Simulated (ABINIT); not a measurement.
# Match the bands to the compounds

CaS and BaS in one structure type (Fm3̄m), both calculated in ABINIT with the PBE functional. They differ in one element alone, Ca and Ba, which stand in one column of the periodic table. Each panel has its zero at its own valence-band top.

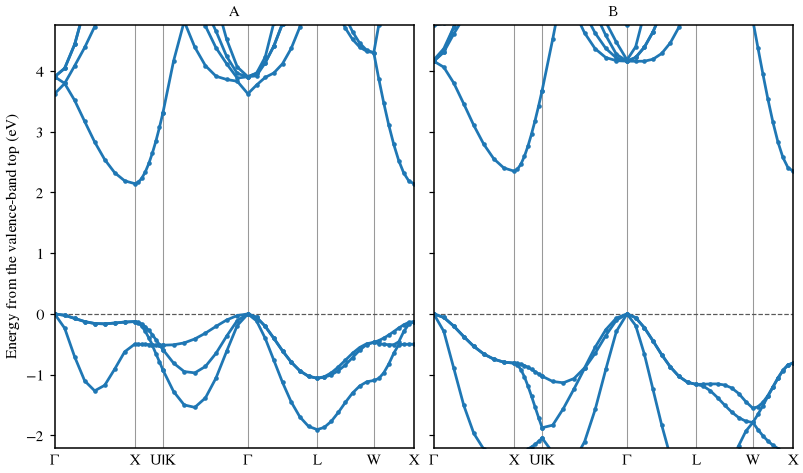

**Which panel shows which compound? The gap falls down the column in these runs.**

A is BaS and B is CaS.

```
compound  a (Å)  gap on the path (eV)      kind  valence top  conduction bottom
     CaS   5.69                  2.35  indirect            Γ                  X
     BaS   6.39                  2.15  indirect            Γ                  X
```

Both gaps are indirect on this path. Spin–orbit coupling is left out, which matters most for the heaviest of them.

Wall times in the study that this comes from, which may hold more runs than are used here (ABINIT, PBE, 2 atoms), all on 4 MPI ranks of Arm Neoverse V1, shared host:

| run | formula | k-mesh | cutoff | wall time |
| --- | --- | --- | --- | --- |
| SCF | CaS | 6×6×6 | 28 Ha | 6.7 s |
| bands | CaS | – | 28 Ha | 13 s |
| SCF | BaS | 6×6×6 | 20 Ha | 5.8 s |
| bands | BaS | – | 20 Ha | 8 s |

Each time is that of one step. Some steps read the files of earlier runs, which need not all be listed here.
